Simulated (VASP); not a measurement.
## Sn: the relaxed cell at several levels

Which functional gives the lattice of Sn as experiment finds it, and is a dearer one worth its cost? The levels: LDA, PBEsol, PBE, r2SCAN, PBE + D3(BJ), r2SCAN + rVV10, AM05 and revPBE + D3(BJ). LASPH is on for some levels and off for others; the table marks which. The start is a cell from a database of measured crystal structures.

Main program and level: VASP 6.6.1; LDA; plane waves and PAW (Sn_d), in the first sound run; inputs show where later runs differ.

**Measured values to reproduce.**

For Sn, beta-Sn, body-centred tetragonal (literature value for beta-tin), “Diffuse scattering in metallic tin polymorphs” (2013, arxiv:1310.3080) quotes earlier work: lattice constant c (along c, experimental column) 3.182 Å.

The database entry behind the starting cell differs from later determinations by our own check (about 0.15 % long, nanocrystals), so it need not match the best structure at ambient conditions.

**1. The structure**

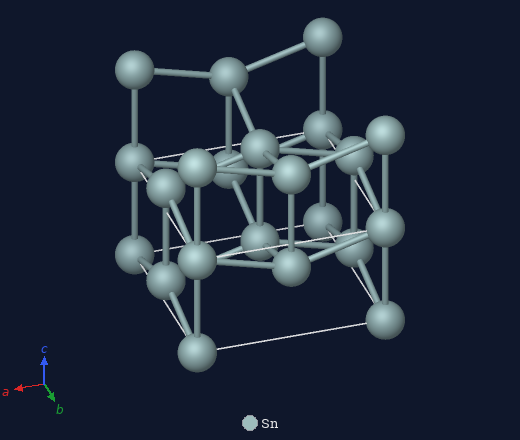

Start, viewed from a free direction; tin teal. 1×1×2 cells are drawn. This picture shows the conventional cell, with its axes. Some periodic images of atoms are drawn too.

**2. Relaxation with LDA**

Properties are meant for the cell that this level of theory prefers, so cell and atoms are relaxed first (ISIF = 3) until forces and stress are small; EDIFFG sets the threshold. LDA, the lowest rung, knows the local density alone.

The input, INCAR:

```
SYSTEM = Sn
PREC = Accurate
ENCUT = 520
EDIFF = 1E-06
NELM = 100
ISMEAR = -1
SIGMA = 0.05
LREAL = .FALSE.
ALGO = Normal
GGA = CA
NBANDS = 20
LORBIT = 11
LWAVE = .FALSE.
LCHARG = .FALSE.
KPAR = 2
IBRION = 2
NSW = 60
ISIF = 3
EDIFFG = -0.01
```

The input, POSCAR:

```
Sn
1.0
   -2.9196440750      2.9196440750      1.5938000000
    2.9196440750     -2.9196440750      1.5938000000
    2.9196440750      2.9196440750     -1.5938000000
Sn
2
Direct
    0.0000000000      0.0000000000      0.0000000000
    0.7500000000      0.2500000000      0.5000000000
```

The input, KPOINTS:

```
Automatic mesh
0
Gamma
8 8 8
0 0 0
```

Potentials, in the order of the species: Sn_d (PBE family, release 64).

On the command line:

```console
> mpirun -np 2 vasp_std
```

What it wrote:

```text
[banner, memory and clock lines left out]
running    2 mpi-ranks, on    1 nodes
 distrk:  each k-point on    1 cores,    2 groups
 distr:  one band on    1 cores,    1 groups

 POSCAR found type information on POSCAR Sn
 POSCAR found :  1 types and       2 ions
|                                                                             |
|               ----> ADVICE to this user running VASP <----                  |
|                                                                             |
|     You enforced a specific xc type in the INCAR file but a different       |
|     [... a line on the potential file left out ...]
|     I HOPE YOU KNOW WHAT YOU ARE DOING!                                     |
|                                                                             |

 LDA part: xc-table for (Slater(with rela. corr.)+CA(PZ))
 , standard interpolation
 POSCAR, INCAR and KPOINTS ok, starting setup
 FFT: planning ... GRIDC
 FFT: planning ... GRID_SOFT
 FFT: planning ... GRID
 WAVECAR not read
 entering main loop
       N       E                     dE             d eps       ncg     rms          rms(c)
DAV:   1     0.219065398177E+03    0.21907E+03   -0.14563E+04  2376   0.218E+03
DAV:   2     0.132681195006E+02   -0.20580E+03   -0.20224E+03  2368   0.458E+02
DAV:   3    -0.839376011857E+01   -0.21662E+02   -0.21428E+02  2660   0.139E+02
DAV:   4    -0.908052230400E+01   -0.68676E+00   -0.68573E+00  2712   0.272E+01
DAV:   5    -0.910853082410E+01   -0.28009E-01   -0.28007E-01  3260   0.521E+00    0.245E+00
DAV:   6    -0.905358182014E+01    0.54949E-01   -0.89297E-02  3220   0.451E+00    0.123E+00
DAV:   7    -0.903975926149E+01    0.13823E-01   -0.36997E-02  3232   0.281E+00    0.208E-01
DAV:   8    -0.903881817241E+01    0.94109E-03   -0.25531E-03  2964   0.723E-01    0.307E-02
DAV:   9    -0.903882413887E+01   -0.59665E-05   -0.72399E-05  3196   0.821E-02    0.133E-02
DAV:  10    -0.903882437372E+01   -0.23486E-06   -0.49594E-06  2732   0.249E-02
   1 F= -.90388244E+01 E0= -.90338754E+01  d E =-.903882E+01
 curvature:   0.00 expect dE= 0.000E+00 dE for cont linesearch  0.000E+00
 trial: gam= 0.00000 g(F)=  0.385E-50 g(S)=  0.360E-01 ort = 0.000E+00 (trialstep = 0.100E+01)
 search vector abs. value=  0.360E-01
 bond charge predicted
       N       E                     dE             d eps       ncg     rms          rms(c)
DAV:   1    -0.981600022363E+01   -0.77718E+00   -0.15155E+01  2692   0.599E+01    0.474E+00
DAV:   2    -0.919500287224E+01    0.62100E+00   -0.11488E+00  2804   0.179E+01    0.207E+00
DAV:   3    -0.905952147098E+01    0.13548E+00   -0.36485E-01  3212   0.965E+00    0.317E-01
DAV:   4    -0.905291062165E+01    0.66108E-02   -0.17534E-02  2624   0.147E+00    0.772E-02
DAV:   5    -0.905251054836E+01    0.40007E-03   -0.98884E-04  3200   0.270E-01    0.384E-02
DAV:   6    -0.905248876036E+01    0.21788E-04   -0.67993E-05  2552   0.969E-02    0.984E-03
DAV:   7    -0.905248633782E+01    0.24225E-05   -0.52966E-06  2692   0.234E-02    0.111E-03
DAV:   8    -0.905248639729E+01   -0.59471E-07   -0.60870E-07  1448   0.833E-03
   2 F= -.90524864E+01 E0= -.90483033E+01  d E =-.136620E-01
[... from here on, the cycles between the ionic steps are left out ...]
   3 F= -.90536624E+01 E0= -.90494736E+01  d E =-.148380E-01
   4 F= -.90547009E+01 E0= -.90505481E+01  d E =-.103852E-02
   5 F= -.90548955E+01 E0= -.90507134E+01  d E =-.123314E-02
   6 F= -.90549191E+01 E0= -.90507250E+01  d E =-.125672E-02
   7 F= -.90549174E+01 E0= -.90507187E+01  d E =-.125500E-02
   8 F= -.90549192E+01 E0= -.90507223E+01  d E =-.125686E-02
   9 F= -.90549280E+01 E0= -.90507578E+01  d E =-.883577E-05
 trial-energy change:   -0.000009  1 .order   -0.000013   -0.000080    0.000054
 step:   0.6100(harm=  0.6628)  dis= 0.00000  next Energy=    -9.054941 (dE=-0.214E-04)
 bond charge predicted
       N       E                     dE             d eps       ncg     rms          rms(c)
DAV:   1    -0.905533754320E+01   -0.40939E-03   -0.82882E-03  2700   0.150E+00    0.107E-01
DAV:   2    -0.905501544320E+01    0.32210E-03   -0.53597E-04  2896   0.389E-01    0.473E-02
DAV:   3    -0.905494356142E+01    0.71882E-04   -0.20780E-04  3244   0.230E-01    0.594E-03
DAV:   4    -0.905494025585E+01    0.33056E-05   -0.82011E-06  2620   0.353E-02    0.190E-03
DAV:   5    -0.905493988620E+01    0.36965E-06   -0.30082E-07  1268   0.614E-03
  10 F= -.90549399E+01 E0= -.90507576E+01  d E =-.206722E-04
 curvature:  -0.33 expect dE=-0.110E-05 dE for cont linesearch -0.101E-05
 trial: gam=-0.16438 g(F)=  0.145E-48 g(S)=  0.336E-05 ort = 0.150E-04 (trialstep = 0.101E+01)
 search vector abs. value=  0.385E-06
 reached required accuracy - stopping structural energy minimisation
```

Elapsed: 62 s, on 2 MPI ranks of Intel Xeon 6975P-C (Granite Rapids), shared host; peak memory 0.4 GiB.

Lines that name or quote the potential files are left out of all logs, and their timing lines are given in words.

From OUTCAR (step 2):

```text
ion  position               nearest neighbor table
   1  0.000  0.000  0.000-   2 3.03   2 3.03   2 3.03   2 3.03
   2  0.750  0.250  0.500-   1 3.03   1 3.03   1 3.03   1 3.03

  LATTYP: Found a body centered tetragonal cell.
 ALAT       =     5.8392881500
 C/A-ratio  =     0.5458884573

 Subroutine GETGRP returns: Found 16 space group operations
 (whereof  8 operations were pure point group operations)

The static configuration has the point symmetry D_2d.
 The point group associated with its full space group is D_4h.

 Found     59 irreducible k-points:

   k-points           NKPTS =     59   k-points in BZ     NKDIM =     59   number of bands    NBANDS=     20

   dimension x,y,z NGX =    36 NGY =   36 NGZ =   36
   dimension x,y,z NGXF=    72 NGYF=   72 NGZF=   72

   ENCUT  =  520.0 eV  38.22 Ry    6.18 a.u.   8.23  8.23  8.23*2*pi/ulx,y,z

   NELECT =      28.0000    total number of electrons

 k-points in reciprocal lattice and weights: Automatic mesh
   0.00000000  0.00000000  0.00000000       0.002
   0.12500000  0.00000000  0.00000000       0.016
   0.25000000  0.00000000  0.00000000       0.016
   0.37500000  0.00000000 -0.00000000       0.016
   0.50000000  0.00000000  0.00000000       0.008
   0.12500000  0.12500000  0.00000000       0.016
   0.25000000  0.12500000 -0.00000000       0.031
   0.37500000  0.12500000  0.00000000       0.031
   0.50000000  0.12500000 -0.00000000       0.031
[...]
-0.37500000 -0.37500000  0.37500000       0.004
   0.50000000  0.50000000  0.50000000       0.002

 average (electrostatic) potential at core
       1 -98.4690       2 -98.4690

 E-fermi :   8.0235

 k-point     1 :       0.0000    0.0000    0.0000
  band No.  band energies     occupation
    ...
     10     -12.8807      2.00000
     11      -3.3407      2.00000
     12       4.6931      2.00000
     13       6.0987      2.00000
     14       6.0987      2.00000
     15      11.1899      0.00000
     16      14.5993      0.00000
     17      14.5993      0.00000
     18      14.7140      0.00000
     19      14.7925      0.00000
    ...

 k-point     2 :       0.1250    0.0000    0.0000
  band No.  band energies     occupation
    ...
     10     -12.8923      2.00000
     11      -3.0293      2.00000
     12       4.2443      2.00000
     13       6.1117      2.00000
     14       7.1215      2.00000
     15      11.7112      0.00000
     16      12.3018      0.00000
     17      12.7751      0.00000
     18      13.8610      0.00000
     19      14.3413      0.00000
    ...

 k-point     3 :       0.2500    0.0000    0.0000
  band No.  band energies     occupation
    ...
      9     -13.0291      2.00000
     10     -12.9190      2.00000
     11      -2.0973      2.00000
     12       3.9172      2.00000
     13       6.2408      2.00000
     14       8.5135      0.00011
     15       9.1564      0.00000
     16      10.2159      0.00000
     17      12.4570      0.00000
     18      12.5790      0.00000
    ...

  Total        0.0081294      0.0081294      0.0026339      0.0000000      0.0000000      0.0000000
  in kB        0.2482788      0.2482788      0.0804419      0.0000000      0.0000000      0.0000000
  external PRESSURE =       0.1923332 kB  Pullay stress =       0.0000000 kB

  energy-cutoff  :      520.00
  volume of cell :       52.46
      direct lattice vectors                 reciprocal lattice vectors
    -2.864585789  2.864585789  1.598256237     0.000000000  0.174545305  0.312840950
     2.864585789 -2.864585789  1.598256237     0.174545305  0.000000000  0.312840950
     2.864585789  2.864585789 -1.598256237     0.174545305  0.174545305  0.000000000

 POSITION                                       TOTAL-FORCE (eV/Angst)
 -----------------------------------------------------------------------------------
     -0.00000      0.00000      0.00000        -0.000000      0.000000     -0.000000
     -0.00000      2.86459      0.79913         0.000000     -0.000000      0.000000
 -----------------------------------------------------------------------------------
    total drift:                               -0.000000      0.000000     -0.000000

  FREE ENERGIE OF THE ION-ELECTRON SYSTEM (eV)
  ---------------------------------------------------
  free  energy   TOTEN  =        -9.0549398862 eV

  energy  without entropy=       -9.0465752732  energy(sigma->0) =       -9.05075758

 reached required accuracy - stopping structural energy minimisation

 total charge
# of ion       s       p       d       tot
------------------------------------------
    1        1.230   1.051   9.987  12.268
    2        1.230   1.051   9.987  12.268
--------------------------------------------------
tot          2.460   2.103  19.974  24.537

[... 3 further parts left out ...]
```

CONTCAR:

```
Sn
   1.00000000000000
    -2.8645857894571991    2.8645857894571991    1.5982562368242030
     2.8645857894571991   -2.8645857894571991    1.5982562368242030
     2.8645857894571991    2.8645857894571991   -1.5982562368242030
  Sn
     2
Direct
     0.0000000000000000    0.0000000000000000    0.0000000000000000
     0.7500000000000000    0.2500000000000000    0.5000000000000000
```

The k-mesh is coarse for a metal. The PAW data sets were made with PBE, though LDA sets exist; this is a small mismatch. The run keeps the 16 symmetry operations of its start, so it cannot find a distortion of lower symmetry.

Step by step:

```csv
step,energy less that of the first step (eV),largest force (eV/Å),pressure (GPa),volume (Å³)
1,0.0000,0.0000,-1.98,54.34
2,-0.0137,0.0000,0.80,51.75
3,-0.0148,0.0000,0.15,52.28
4,-0.0159,0.0000,0.15,52.34
5,-0.0161,0.0000,0.11,52.37
6,-0.0161,0.0000,0.12,52.38
7,-0.0161,0.0000,0.10,52.39
8,-0.0161,0.0000,0.10,52.39
9,-0.0161,0.0000,-0.07,52.52
10,-0.0161,0.0000,0.02,52.46
```

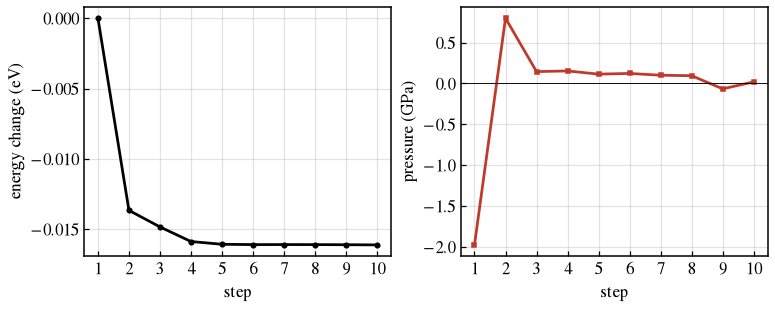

Energy and pressure along the relaxation.

```csv
"conventional cell, symmetrised",before,after,change
a (Å),5.839,5.729,-1.9 %
b (Å),5.839,5.729,-1.9 %
c (Å),3.188,3.197,+0.3 %
volume (Å³/atom),27.17,26.23,-3.5 %
```

The relaxed structure:

```
Sn
1.0
    -2.86459    2.86459    1.59826
     2.86459   -2.86459    1.59826
     2.86459    2.86459   -1.59826
Sn
2
Direct
  0.00000 0.00000 0.00000
  0.75000 0.25000 0.50000
```

Numbers from this step:

- electrons: 28
- bands: 20
- irreducible k-points: 59
- symmetry operations: 16
- free energy (TOTEN): -9.055 eV
- energy at zero smearing: -9.051 eV
- Fermi energy: 8.024 eV
- pressure: 0.01923 GPa
- metallic: yes
- SCF cycles over all ionic steps: 62

It ends with forces that vanish by symmetry and a pressure of 0.02 GPa. The volume lies -3.5 % from that of the database's start, which holds the thermal and zero-point expansion of its experiment. LDA is known to overbind. The conventional cell has a = 5.729 and c = 3.197 Å.

(Part 1 of 3 ends here.)

[Lines on the potential files, build, host, timing and source positions are cut from VASP's logs without a mark.]

[Logs are printed without paths, hosts, clocks, repeated set-up lines and the standing remarks that a program may print on its own settings, such as how far it seeks lower states.]

[Hosts, paths, dates, database ids (printed as entryN), source tags and the programs' standing remarks are cut or masked in the printed files.]

[A measured line is paired with the nearest computed mode of its activity, which favours agreement.]

[In band tables of VASP the shares of atoms and orbitals are scaled to a sum of 1 inside the atoms' spheres.]
